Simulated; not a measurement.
**Run report: Ca2Ta2O7, geometry relaxation (part 1 of 3)**

The run: geometry relaxation of Ca2Ta2O7 (22 atoms in the cell). Method and program: DFT, r2SCAN, plane-wave PAW, default files, scalar-relativistic, no spin polarisation.

The structure derives from an entry of the Crystallography Open Database. It belongs to a series of runs on one base structure; here: functional r2SCAN, ions relaxed at fixed cell.

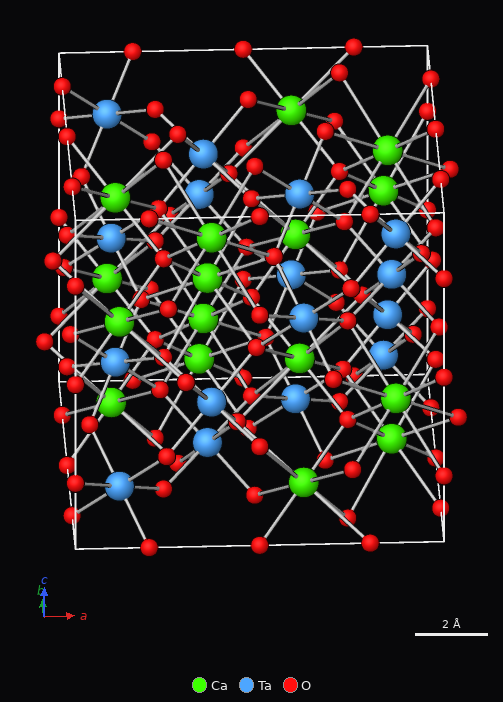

Figure 1. The structure as given in the input (ball-and-stick view of the cell 4 times as large as that of the calculation, set on its symmetry axes, seen at an oblique angle; bonded neighbours outside the cell are drawn too).

Input file:
```yaml
crystal:
  lattice:
    - [0.0, 5.185, 5.185]
    - [5.185, 0.0, 5.185]
    - [5.185, 5.185, 0.0]
  atoms:
    - { symbol: Ca, position: [0.625, 0.625, 0.625] }
    - { symbol: Ca, position: [0.125, 0.625, 0.625] }
    - { symbol: Ca, position: [0.625, 0.625, 0.125] }
    - { symbol: Ca, position: [0.625, 0.125, 0.625] }
    - { symbol: Ta, position: [0.125, 0.125, 0.125] }
    - { symbol: Ta, position: [0.625, 0.125, 0.125] }
    - { symbol: Ta, position: [0.125, 0.125, 0.625] }
    - { symbol: Ta, position: [0.125, 0.625, 0.125] }
    - { symbol: O, position: [0.5, 0.5, 0.5] }
    - { symbol: O, position: [0.75, 0.75, 0.75] }
    - { symbol: O, position: [0.8, 0.2, 0.2] }
    - { symbol: O, position: [0.45, 0.05, 0.45] }
    - { symbol: O, position: [0.2, 0.8, 0.8] }
    - { symbol: O, position: [0.05, 0.45, 0.05] }
    - { symbol: O, position: [0.2, 0.8, 0.2] }
    - { symbol: O, position: [0.45, 0.45, 0.05] }
    - { symbol: O, position: [0.8, 0.2, 0.8] }
    - { symbol: O, position: [0.05, 0.05, 0.45] }
    - { symbol: O, position: [0.45, 0.05, 0.05] }
    - { symbol: O, position: [0.2, 0.2, 0.8] }
    - { symbol: O, position: [0.05, 0.45, 0.45] }
    - { symbol: O, position: [0.8, 0.8, 0.2] }
kpoints:
  mp_grid: { grid: [4, 4, 4] }
scf:
  occupations: { method: fermi_dirac, width: 0.01 }
hamiltonian:
  xc: r2scan
  pseudopotentials: { kind: paw }
output:
  forces: true
  stress: true
  populations: true
  efg:
    quadrupole_moments_barn: { Ca: -0.0408, Ta: 3.17, O: -0.02558 }
    contact_densities: true
relax:
  f_tol: 0.02
  max_steps: 60
```

Machine: 4 threads of Arm Neoverse N1, 54 GiB of memory available, shared host.

Run as:
```bash
dft run input.yaml --threads 4 --pin off --max-ram 8192MiB --backend cpu --events-out ev --progress --plain --runs-dir out
```

Log:
```
Warning: output.stress: scf.convergence.dr2_threshold = 1e-7 eV (the SCF's general default) is looser than the 2.2e-9 eV advised for a printed stress (1e-10 eV for each atom of the cell: 22). What an SCF threshold leaves in a stress goes as its square root, and in the free energy as the threshold itself, and one threshold admits the most on a small cell: of the crystals measured, under no hybrid functional and no lock of the moments, on runs that ended without the residual-converged pass, on stresses that held no estimate of that error, the worst erred by over 100 MPa in a component at 1e-7 eV an atom and by under 5 at 1e-10. Every solve of this run answers to scf.convergence.dr2_threshold, and the tensor of one is reported: a single SCF on the reported geometry and on this run's grids (its basis.xc_grid and basis.ecutrho_ratio typed), with scf.convergence.dr2_threshold at 2.2e-9 eV or tighter, prints it and tightens no other solve. Else set scf.convergence.dr2_threshold to 2.2e-9 eV or tighter. The threshold is an SCF's pass mark: one that does not reach it within its budget of iterations ends unconverged, or closes short of it on a stop that the run arms, and scf.convergence.dr2_threshold's page says what that costs each kind of run
Ta: output.efg is read without spin–orbit coupling, which moves field gradients at and beside such atoms by some per cent and up to a factor of two; PAW files take it under magnetization.noncollinear and magnetization.spin_orbit
Engine: dft, aarch64-unknown-linux-gnu
Pseudopotentials: kind: paw
Pseudopotential: Ca, paw, valence charge 10, recommended cutoff 500 eV (meta_gga), Ca.paw
Pseudopotential: Ta, paw, valence charge 13, recommended cutoff 500 eV (meta_gga), Ta.paw
Pseudopotential: O, paw, valence charge 6, recommended cutoff 500 eV (meta_gga), O.paw
Functional definition: r2SCAN
  parameter k0 = 0.174
  parameter k1 = 0.065
  parameter a1 = 4.9479
  exchange = r2scan_x(k0 = k0, k1 = k1, a1 = a1)
  correlation = r2scan_c
Crystal: 22 atoms, lattice volume = 278.789 Å³
Basis set: ecut = 500 eV, 7119 PW (Γ), exchange–correlation on 216×216×216 points (64 copies of the dense FFT grid, shifted against one another)
Bands: 110, of which v1, the nominal top of the filled ones, is band 88 counted from 1 (87 counted from 0)
Symmetry: 48 space group operations
Space group: Fd-3m (ITA 227), of the structure as read, at distance tolerance 6.5e-5 Å
k-points: 8 of 64
Non-local potential: Ca, projectors of the file, l = 0: 3, l = 1: 2, l = 2: 2
Non-local potential: Ta, projectors of the file, l = 0: 3, l = 1: 2, l = 2: 2, l = 3: 1
Non-local potential: O, projectors of the file, l = 0: 2, l = 1: 2, l = 2: 1
PAW form: soft (Blöchl's): semilocal exchange-correlation on the pseudo side does not see the compensation charge
PAW frozen core: Ca, regenerated for the run's functional (the file was generated under x = pbe(κ = 0.804, μ = 0.2195149727645171), c = pbe(β = 0.06672455060314922))
PAW frozen core: Ta, regenerated for the run's functional (the file was generated under x = pbe(κ = 0.804, μ = 0.2195149727645171), c = pbe(β = 0.06672455060314922))
PAW frozen core: O, regenerated for the run's functional (the file was generated under x = pbe(κ = 0.804, μ = 0.2195149727645171), c = pbe(β = 0.06672455060314922))
PAW one-centre angular grid: Ca, 302 points (default); XC on 160 Gauss nodes
PAW one-centre angular grid: Ta, 590 points (default); XC on 160 Gauss nodes
PAW one-centre angular grid: O, 302 points (default); XC on 160 Gauss nodes
Initial density: superposition of atomic densities (neutral atoms: chi_scale 0, normalization atom), corrected by the library's trained network
Initial wavefunctions: pseudopotential atomic-orbital guess
Functional: x = r2scan, c = r2scan; τ floored in thin density (d = 2e-4 eV/Å³)
SCF iter   1: F=—  HF=-55059.795840 eV  |F-HF|=—  |Δ(HF+E_count)|=         —  Δρ=1.18e-2  dr2=5.97e-1  dr2_τ=1.18e0  ethr=1.77e-3  ⟨swp⟩=7.4  Hψ=3972  notcnv=0  defer=34
preconditioner: auto → Resta (q_TF=auto, 2.527 Å⁻¹)  ε∞=4.0  [insulator: Δε(μ)=2.991 eV  Ē_g=14.880 eV  σ=0.010 eV  W_gap=1.00  n_scr=64 (ndim 8)  ℏωp=25.9 eV  f_vac=0.030  D(μ)=0.00/eV (n_scr^D=0)  ε∞_Penn≈4.0]
SCF iter   2: F=—  HF=-55060.134264 eV  |F-HF|=—  |Δ(HF+E_count)|=   3.38e-1  Δρ=5.80e-3  dr2=6.02e-2  dr2_τ=2.20e-2  ethr=3.39e-4  ⟨swp⟩=2.0  Hψ=1441  notcnv=0  defer=103
SCF iter   3: F=—  HF=-55060.127344 eV  |F-HF|=—  |Δ(HF+E_count)|=   6.92e-3  Δρ=2.32e-3  dr2=1.66e-2  dr2_τ=1.16e-3  ethr=3.42e-5  ⟨swp⟩=2.0  Hψ=1202  notcnv=0  defer=103
SCF iter   4: F=—  HF=-55060.124397 eV  |F-HF|=—  |Δ(HF+E_count)|=   2.95e-3  Δρ=5.41e-4  dr2=8.96e-4  dr2_τ=6.75e-5  ethr=9.42e-6  ⟨swp⟩=2.0  Hψ=1202  notcnv=0  defer=103
SCF iter   5: F=—  HF=-55060.124308 eV  |F-HF|=—  |Δ(HF+E_count)|=   8.92e-5  Δρ=2.55e-4  dr2=1.71e-4  dr2_τ=2.27e-5  ethr=5.09e-7  ⟨swp⟩=2.0  Hψ=1538  notcnv=0  defer=103
SCF iter   6: F=—  HF=-55060.124292 eV  |F-HF|=—  |Δ(HF+E_count)|=   1.59e-5  Δρ=1.18e-4  dr2=3.27e-5  dr2_τ=4.92e-6  ethr=9.74e-8  ⟨swp⟩=2.8  Hψ=1139  notcnv=0  defer=103
SCF iter   7: F=-55060.124291 eV  HF=-55060.124291 eV  |F-HF|=4.50e-7  |Δ(HF+E_count)|=   6.77e-7  Δρ=2.40e-5  dr2=1.90e-6  dr2_τ=1.25e-7  ethr=5.68e-9  ⟨swp⟩=5.0  Hψ=2679  notcnv=0
SCF 1 converged in 7 iterations: F = -55060.124291 eV  dr2 = 1.90e-6
  greatest PAW one-centre occupation: 0.998 electrons in one spin orbital (limit 2), on the Ta atom at site 6 (counted from 0), in its partial waves of l = 0
relax step   1: F+E_penalty+E_count = -55060.12429063 eV  Δ(F+E_penalty+E_count) = +0.000e0 eV  max|allowed force component| = 1.066e0 eV/Å  Δτ_max = 0.0000 Å  (7 SCF iters, dr2 threshold 1.00e-5 eV, accepted)
Initial density: handed on by an earlier stage of this run
Initial wavefunctions: those handed on with the density
iter 1 solved again at ethr=9.83e-5 eV; its pass at ethr=3.10e-3 eV (dr2=1.73e-1 eV) is discarded
SCF iter   1: F=—  HF=-55060.141448 eV  |F-HF|=—  |Δ(HF+E_count)|=         —  Δρ=6.90e-3  dr2=1.76e-1  dr2_τ=3.52e0  ethr=9.83e-5  ⟨swp⟩=1.9  Hψ=3118  notcnv=0  defer=112
preconditioner: auto → Resta (q_TF=auto, 2.527 Å⁻¹)  ε∞=4.0  [insulator: Δε(μ)=2.677 eV  Ē_g=14.900 eV  σ=0.010 eV  W_gap=1.00  n_scr=64 (ndim 8)  ℏωp=25.9 eV  f_vac=0.032  D(μ)=0.00/eV (n_scr^D=0)  ε∞_Penn≈4.0]
SCF iter   2: F=—  HF=-55060.535363 eV  |F-HF|=—  |Δ(HF+E_count)|=   3.94e-1  Δρ=2.66e-3  dr2=2.44e-2  dr2_τ=2.15e-3  ethr=9.83e-5  ⟨swp⟩=2.8  Hψ=1379  notcnv=0  defer=112
SCF iter   3: F=—  HF=-55060.532304 eV  |F-HF|=—  |Δ(HF+E_count)|=   3.06e-3  Δρ=1.04e-3  dr2=3.12e-3  dr2_τ=3.66e-4  ethr=1.39e-5  ⟨swp⟩=3.0  Hψ=1215  notcnv=0  defer=112
SCF iter   4: F=—  HF=-55060.531984 eV  |F-HF|=—  |Δ(HF+E_count)|=   3.19e-4  Δρ=3.50e-4  dr2=3.83e-4  dr2_τ=4.90e-5  ethr=1.77e-6  ⟨swp⟩=2.0  Hψ=1184  notcnv=0  defer=112
SCF iter   5: F=—  HF=-55060.531956 eV  |F-HF|=—  |Δ(HF+E_count)|=   2.79e-5  Δρ=1.19e-4  dr2=4.73e-5  dr2_τ=2.67e-6  ethr=4.03e-8  ⟨swp⟩=3.0  Hψ=3291  notcnv=0
SCF iter   6: F=-55060.531947 eV  HF=-55060.531950 eV  |F-HF|=3.14e-6  |Δ(HF+E_count)|=   5.94e-6  Δρ=5.02e-5  dr2=5.91e-6  dr2_τ=8.76e-7  ethr=2.69e-8  ⟨swp⟩=4.0  Hψ=2508  notcnv=0
SCF 2 converged in 6 iterations: F = -55060.531947 eV  dr2 = 5.91e-6
  greatest PAW one-centre occupation: 0.998 electrons in one spin orbital (limit 2), on the Ta atom at site 7 (counted from 0), in its partial waves of l = 0
relax step   2: F+E_penalty+E_count = -55060.53194717 eV  Δ(F+E_penalty+E_count) = -4.077e-1 eV  max|allowed force component| = 2.607e-1 eV/Å  Δτ_max = 0.0833 Å  (6 SCF iters, dr2 threshold 7.10e-5 eV, accepted)
SCF iter   1: F=—  HF=-55060.557096 eV  |F-HF|=—  |Δ(HF+E_count)|=         —  Δρ=1.14e-3  dr2=4.80e-3  dr2_τ=1.34e-1  ethr=3.79e-5  ⟨swp⟩=5.6  Hψ=1791  notcnv=0  defer=108
preconditioner: auto → Resta (q_TF=auto, 2.527 Å⁻¹)  ε∞=4.0  [insulator: Δε(μ)=2.824 eV  Ē_g=14.909 eV  σ=0.010 eV  W_gap=1.00  n_scr=64 (ndim 8)  ℏωp=25.9 eV  f_vac=0.031  D(μ)=0.00/eV (n_scr^D=0)  ε∞_Penn≈4.0]
SCF iter   2: F=—  HF=-55060.557612 eV  |F-HF|=—  |Δ(HF+E_count)|=   5.16e-4  Δρ=5.86e-4  dr2=1.36e-3  dr2_τ=7.05e-5  ethr=2.73e-6  ⟨swp⟩=2.0  Hψ=1623  notcnv=0  defer=108
SCF iter   3: F=—  HF=-55060.557144 eV  |F-HF|=—  |Δ(HF+E_count)|=   4.68e-4  Δρ=2.99e-4  dr2=1.74e-4  dr2_τ=4.68e-5  ethr=7.75e-7  ⟨swp⟩=2.0  Hψ=1225  notcnv=0  defer=108
SCF iter   4: F=—  HF=-55060.557133 eV  |F-HF|=—  |Δ(HF+E_count)|=   1.05e-5  Δρ=8.94e-5  dr2=1.25e-5  dr2_τ=2.87e-6  ethr=9.90e-8  ⟨swp⟩=2.0  Hψ=1124  notcnv=0  defer=108
SCF iter   5: F=—  HF=-55060.557137 eV  |F-HF|=—  |Δ(HF+E_count)|=   3.23e-6  Δρ=4.91e-5  dr2=4.53e-6  dr2_τ=4.37e-7  ethr=2.41e-9  ⟨swp⟩=4.0  Hψ=2691  notcnv=0
SCF iter   6: F=-55060.557137 eV  HF=-55060.557137 eV  |F-HF|=9.15e-8  |Δ(HF+E_count)|=   1.22e-8  Δρ=1.18e-5  dr2=2.67e-7  dr2_τ=4.15e-8  ethr=2.41e-9  ⟨swp⟩=4.0  Hψ=2560  notcnv=0
SCF 3 converged in 6 iterations: F = -55060.557137 eV  dr2 = 2.67e-7
  greatest PAW one-centre occupation: 0.998 electrons in one spin orbital (limit 2), on the Ta atom at site 5 (counted from 0), in its partial waves of l = 0
relax step   3: F+E_penalty+E_count = -55060.55713662 eV  Δ(F+E_penalty+E_count) = -2.519e-2 eV  max|allowed force component| = 1.839e-3 eV/Å  Δτ_max = 0.0162 Å  (6 SCF iters, dr2 threshold 4.25e-6 eV, accepted)
iter 1 solved again at ethr=1.52e-10 eV; its pass at ethr=3.10e-3 eV (dr2=2.67e-7 eV) is discarded
SCF iter   1: F=—  HF=-55060.557137 eV  |F-HF|=—  |Δ(HF+E_count)|=         —  Δρ=1.18e-5  dr2=2.67e-7  dr2_τ=4.16e-8  ethr=1.52e-10  ⟨swp⟩=1.0  Hψ=2156  notcnv=0  defer=108
preconditioner: auto → Resta (q_TF=auto, 2.527 Å⁻¹)  ε∞=4.0  [insulator: Δε(μ)=2.780 eV  Ē_g=14.905 eV  σ=0.010 eV  W_gap=1.00  n_scr=64 (ndim 8)  ℏωp=25.9 eV  f_vac=0.031  D(μ)=0.00/eV (n_scr^D=0)  ε∞_Penn≈4.0]
SCF iter   2: F=-55060.557137 eV  HF=-55060.557137 eV  |F-HF|=2.68e-9  |Δ(HF+E_count)|=   1.92e-9  Δρ=4.59e-6  dr2=5.01e-8  dr2_τ=9.60e-9  ethr=5.68e-11  ⟨swp⟩=3.0  Hψ=2943  notcnv=0
SCF 4 converged in 2 iterations: F = -55060.557137 eV  dr2 = 5.01e-8
relax step   4: F+E_penalty+E_count = -55060.55713671 eV  Δ(F+E_penalty+E_count) = -8.657e-8 eV  max|allowed force component| = 1.861e-3 eV/Å  Δτ_max = 0.0000 Å  (2 SCF iters, accepted)
NSCF: frozen V_eff on 8 k-points
the band table was solved once a step of the walk had ended and its energy, with any forces and stress, was formed, with the checks that follow a solve (4260 applications of the Hamiltonian). They found nothing against the state; the energy, forces and stress were not computed again (output.eigenvalues in the input reference)
iter 1 solved again at ethr=2.85e-11 eV; its pass at ethr=3.10e-3 eV (dr2=5.01e-8 eV) is discarded
SCF iter   1: F=—  HF=-55060.557137 eV  |F-HF|=—  |Δ(HF+E_count)|=         —  Δρ=4.59e-6  dr2=5.01e-8  dr2_τ=9.62e-9  ethr=2.85e-11  ⟨swp⟩=1.0  Hψ=2462  notcnv=0
preconditioner: auto → Resta (q_TF=auto, 2.527 Å⁻¹)  ε∞=4.0  [insulator: Δε(μ)=2.780 eV  Ē_g=14.903 eV  σ=0.010 eV  W_gap=1.00  n_scr=64 (ndim 8)  ℏωp=25.9 eV  f_vac=0.031  D(μ)=0.00/eV (n_scr^D=0)  ε∞_Penn≈4.0]
SCF iter   2: F=-55060.557137 eV  HF=-55060.557137 eV  |F-HF|=1.86e-9  |Δ(HF+E_count)|=   5.83e-9  Δρ=2.80e-6  dr2=2.07e-8  dr2_τ=1.55e-9  ethr=2.85e-11  ⟨swp⟩=3.4  Hψ=2183  notcnv=0
SCF 5 converged in 2 iterations: F = -55060.557137 eV  dr2 = 2.07e-8
```

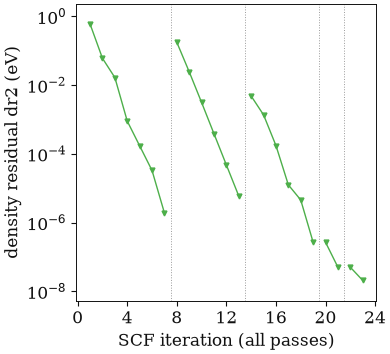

Figure 2. Convergence of the self-consistent field: density residual dr2 against the SCF iteration. Dotted lines part the SCF passes that the log prints in full.

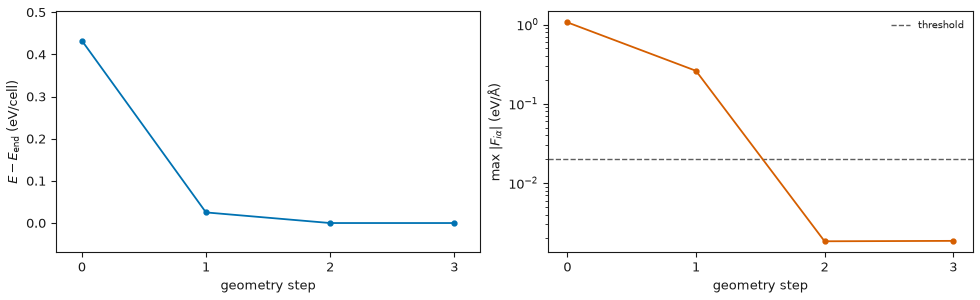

Figure 3. Progress of the relaxation, step by step (the first geometry is step 0 here and step 1 in the log).

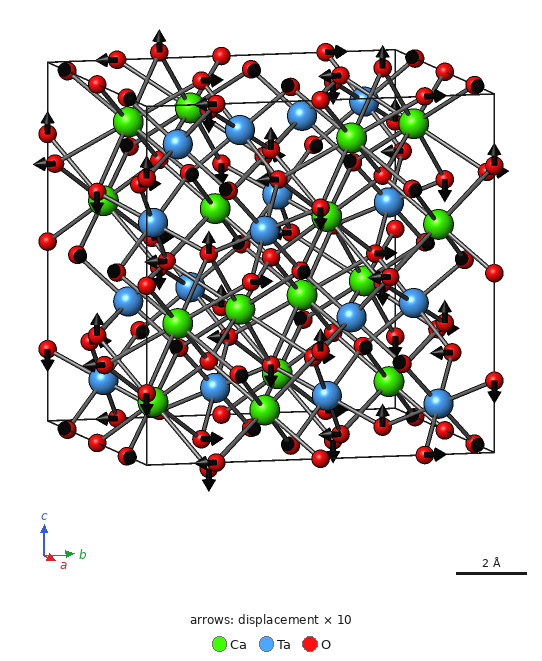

Figure 4. The starting structure with the displacements as black arrows, magnified 10 times (ball-and-stick view of the cell 4 times as large as that of the calculation, set on its symmetry axes, with bonded neighbours outside it, seen slightly off an axis). The largest moves, 0.067 Å, are those of 12 atoms (O11, O12, O13, O14 and others). Ca and Ta stay in place. The cell doesn't change. Among the contacts that change: Ca1–O12 2.580 → 2.627 Å, Ta5–O11 1.991 → 1.966 Å. Among the angles that change: Ta5–O20–Ta7 134.0° → 137.6°, O13–Ta8–O14 85.1° → 87.6°, O13–Ta8–O15 94.9° → 92.4°. The space group stays Fd-3m (No. 227). After 3 geometry steps the energy has fallen by 0.433 eV per cell of the calculation. The largest force component goes from 1.1 to 0.0019 eV/Å. (Atoms are counted from 1 in the order of the input.)

```
NSCF: frozen V_eff on 8 k-points
the band table was solved once a step of the walk had ended and its energy, with any forces and stress, was formed, with the checks that follow a solve (3348 applications of the Hamiltonian). They found nothing against the state; the energy, forces and stress were not computed again (output.eigenvalues in the input reference)
SCF converged after 2 iterations
Free energy (F): -55060.557137 eV
Harris-Foulkes:  -55060.557137 eV  (|F-HF|=1.86e-9)
Internal energy: -55060.557137 eV  (E = F + TS)
E sigma→0 (E₀):  -55060.557137 eV
Fermi energy:    10.602026 eV
--- Per-component energies (eV) ---
  E_band       = -1428.783110
  E_kinetic    = 5054.977124
  E_local      = -10927.822638  (includes V_loc(G=0)·N_el)
  E_nonlocal   = 972.845877
  E_hartree    = 3842.569388
  E_xc         = -2400.533997
  E_vxc        = -3153.851857  (∫ρ·V_xc dr)
  E_paw        = -39389.559579  (= ΣΔE_a)
  E_vpaw       = -1246.933739  (= ΣTr[D̂ρ^β])
  E_aug_tail   = 0.013705  (compensation charges beyond the density's cutoff)
  E_vtau       = 186.847984  (kinetic-family band-sum trace: ∫τ·v_τ [+ j·A + Jᵃ·Aᵃ] dr)
  E_ewald      = -12208.692061
  E_core_change = -4.354955  (= ΣΔE_core)
  E_smearing   = -0.000000  (= −TS)
  E_closure    = -0.000000  (closes the sum)
  Σ components = -55060.557137   (vs F -55060.557137, Δ=0.00e0)
--- Forces (eV/Å), atoms counted from 1 ---
  atom   1  Ca     0.00000000    -0.00000000    -0.00000000
  atom   2  Ca     0.00000000    -0.00000000     0.00000000
  atom   3  Ca     0.00000000    -0.00000000    -0.00000000
  atom   4  Ca     0.00000000    -0.00000000    -0.00000000
  atom   5  Ta     0.00000000    -0.00000000    -0.00000000
  atom   6  Ta     0.00000000    -0.00000000     0.00000000
  atom   7  Ta     0.00000000    -0.00000000    -0.00000000
  atom   8  Ta     0.00000000    -0.00000000     0.00000000
  atom   9  O      0.00000000    -0.00000000     0.00000000
  atom  10  O      0.00000000     0.00000000    -0.00000000
  atom  11  O     -0.00186893     0.00000000    -0.00000000
  atom  12  O     -0.00000000    -0.00186893    -0.00000000
  atom  13  O      0.00186893    -0.00000000    -0.00000000
  atom  14  O      0.00000000     0.00186893    -0.00000000
  atom  15  O     -0.00000000    -0.00186893     0.00000000
  atom  16  O     -0.00000000     0.00000000    -0.00186893
  atom  17  O     -0.00000000     0.00186893     0.00000000
  atom  18  O     -0.00000000    -0.00000000     0.00186893
  atom  19  O      0.00186893    -0.00000000     0.00000000
  atom  20  O     -0.00000000     0.00000000    -0.00186893
  atom  21  O     -0.00186893     0.00000000     0.00000000
  atom  22  O     -0.00000000    -0.00000000     0.00186893
  max |Σ_I F_I| component: 6.74e-18 eV/Å
--- Stress (GPa, compression-positive) ---
        3.005949      -0.000000      -0.000000
       -0.000000       3.005949      -0.000000
        0.000000      -0.000000       3.005949
  P = ⅓ Tr σ = 3.0059 GPa (30.059 kbar)
```

Time and hardware: the run behind this (22 atoms in its input) needed 78 s of wall time on 4 threads of Arm Neoverse N1. The machine was shared with other jobs. The program was a development build.
